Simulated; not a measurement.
# Relaxation around Pb on the Ga site in GaN

Pb on the Ga site in GaN, a crystal with space group P6₃mc: charge state +1, in a supercell of 72 atoms. The atoms were relaxed with r²SCAN.

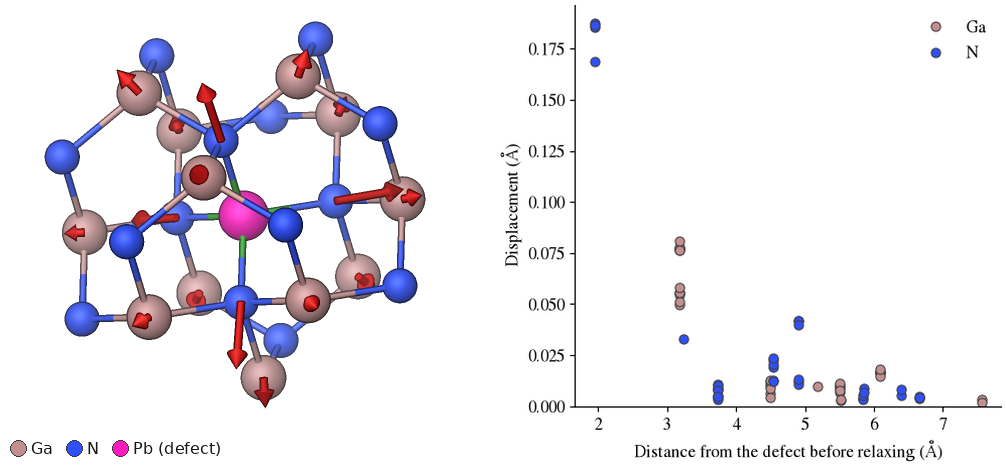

Left: the surroundings of the defect before relaxing, with arrows 8 times as long as the displacements. Right: how far each other atom moves.

The nearest neighbours of the Pb atom are four N. Their distance from it grows from 1.95 to 2.13 Å on average. The largest displacement of another atom is 0.19 Å; beyond 4.8 Å, half the shortest distance between a defect and its periodic image, no atom moves by more than 0.05 Å.

The run (relaxation of atoms, r2SCAN, Ga35PbN36, 72 atoms, charge +1, k-mesh 1×1×1, cutoff 500 eV) took 2.5 min on 4 threads of Arm Neoverse V2, shared host.
